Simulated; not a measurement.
# Relaxation around Ni on the P site in NbPO₅

Ni on the P site in NbPO₅, a crystal with space group P4/n: charge state −2, in a supercell of 56 atoms whose total spin moment was set to 3 μB. The atoms were relaxed with PBEsol.

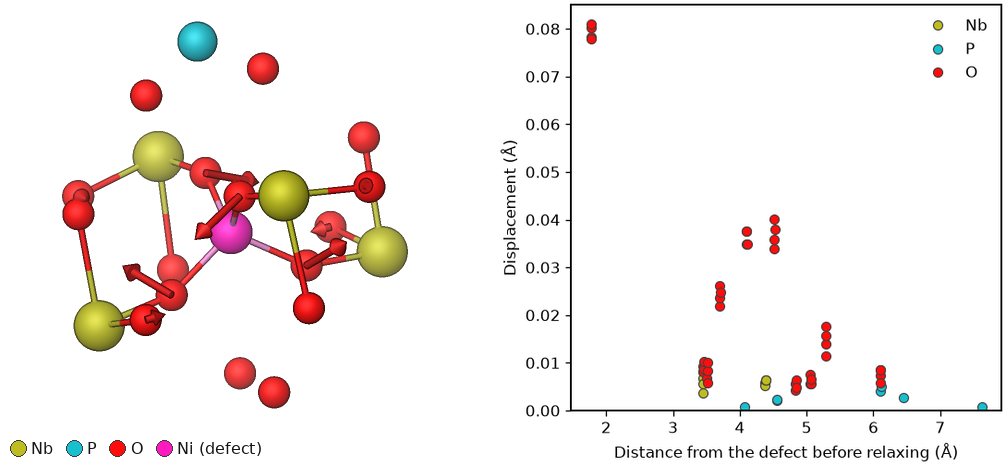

Left: the surroundings of the defect before relaxing, with arrows 19 times as long as the displacements. Right: how far each other atom moves.

The nearest neighbours of the Ni atom are four O. Their distance from it grows from 1.77 to 1.79 Å on average. Most of their motion is sideways. The largest displacement of another atom is 0.08 Å; beyond 4.1 Å, half the shortest distance between a defect and its periodic image, no atom moves by more than 0.05 Å.

Run time: 88 s on 4 threads of Arm Neoverse V1, shared host (relaxation of atoms, from a saved state, PBEsol, spin-polarised, Nb8NiP7O40, 56 atoms, charge -2, k-mesh 1×1×1, cutoff 420 eV). The earlier runs whose files it reads are not counted.
